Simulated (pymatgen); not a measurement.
# Ti₂MnNiO₆ seen with X-rays and with neutrons

Ti₂MnNiO₆, trigonal, space group R3 (No. 146); a = 5.133 Å and c = 14.193 Å (computed by DFT). Both patterns were computed from this one structure by kinematic theory, for X-rays of 0.6199 Å and neutrons of 2.0775 Å (nuclear scattering alone). The axis Q = 4π sin θ/λ doesn’t depend on the wavelength, so lines of the same planes stand at the same place.

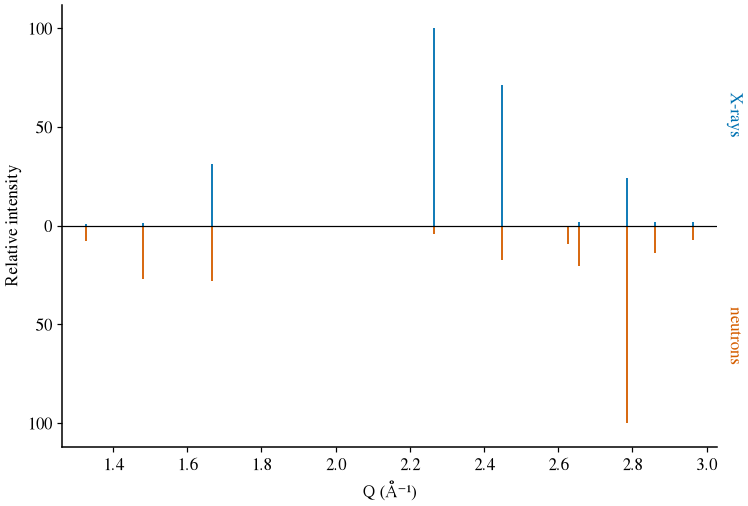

In the range that both cover, (104) (d = 2.773 Å) is the strongest line with X-rays and (21̄3) (d = 2.256 Å) with neutrons. (21̄3) goes from 24 % with X-rays to 100 % with neutrons. (104) goes from 100 % with X-rays to 4 % with neutrons. X-rays scatter from electrons, so Ni with 28 of them outweighs O with 8, and the atoms' scattering falls off towards high Q. Neutrons scatter from nuclei, without such a fall-off, and with scattering lengths that have nothing to do with the number of electrons: 10.3 fm for Ni, −3.7 fm for Mn, −3.4 fm for Ti and 5.8 fm for O. The negative sign of Mn and Ti means a phase opposite to that of the other nuclei. The X-ray pattern was computed with B factors of 0.8 to 1.2 Å², the neutron pattern with the atoms at rest. Both patterns are scaled to their strongest line in the range shown; lines under about 0.5 % are missing. The run says nothing on whether this crystal structure is the stable one.

Wall times of the underlying runs (pymatgen, Ti2MnNiO6), all on 1 thread of Arm Neoverse V1, shared host:

| run | wall time |
| --- | --- |
| X-ray powder pattern | 1.5 s |
| neutron powder pattern | 1.5 s |
